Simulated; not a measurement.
## NaH: pressure against volume, fitted and tested on a withheld row

System: NaH, 1 Na and 1 H in the cell, space group Fm-3m. From the study “Grüneisen parameters and expansion of NaH (Fm-3m)”.

Method: DFT PBEsol, scalar-relativistic, plane waves, PAW. Settings shared by all rows: cutoff 420 eV, 8×8×8 k-mesh, fixed occupations.

Each row is one run; the cell is scaled evenly and the fractional positions agree within 0.0002.

Results; the value marked ? is withheld (times on 2 threads of Arm Neoverse V1, shared host):

```tsv
volume (Å³/atom)	pressure (GPa)	time
13.337	0.778	0.42 s
13.543	?	0.44 s
13.956	-0.342	0.43 s
14.162	-0.666	0.44 s
14.437	-1.064	0.43 s
```

**Question.** Choose a law, fit it, and give the withheld pressure (volume = 13.543 Å³/atom).

**Law.** The bulk modulus is B = −dP/d ln V, and it changes with volume, so the pressure is fitted as a parabola in u = ln(V/13.956). In symbols, P = c0 + c1 u + c2 u², with pressure in GPa.

**Fit.** Least squares on 4 rows gives c0 = -0.3419, c1 = -22.7525 and c2 = 42.5932.

```tsv
volume (Å³/atom)	u	computed	fit	computed − fit
13.337	-0.045367	0.778	0.7780	0.0000
13.956	0	-0.342	-0.3419	-0.0001
14.162	0.014653	-0.666	-0.6661	0.0001
14.437	0.033885	-1.064	-1.0640	0.0000
```

At V = 13.956, where u = 0, the slope gives B = −dP/d ln V = 22.8 GPa. The fit crosses zero pressure at u = -0.0146, V = 13.75 Å³/atom.

**Prediction.** At volume = 13.543 Å³/atom, u = -0.03004, so the law predicts 0.3800 GPa. The computed value is 0.378 GPa, 0.0020 below the prediction (0.5 % of it). The row lies between fitted rows, so this is an interpolation.

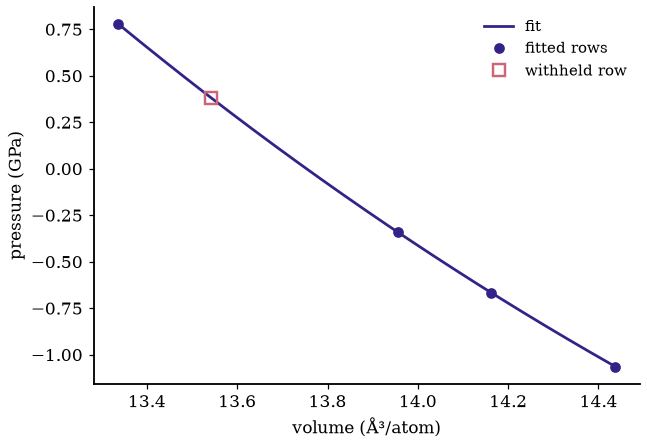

The rows, the fitted law and the withheld row.

[Logs are printed without paths, hosts, clocks, repeated set-up lines and the standing remarks that a program may print on its own settings, such as how far it seeks lower states.]

[Hosts, paths, dates, database ids (printed as entryN), source tags and the programs' standing remarks are cut or masked in the printed files.]

[A step with changed settings may run another functional than the one named; its input shows which.]
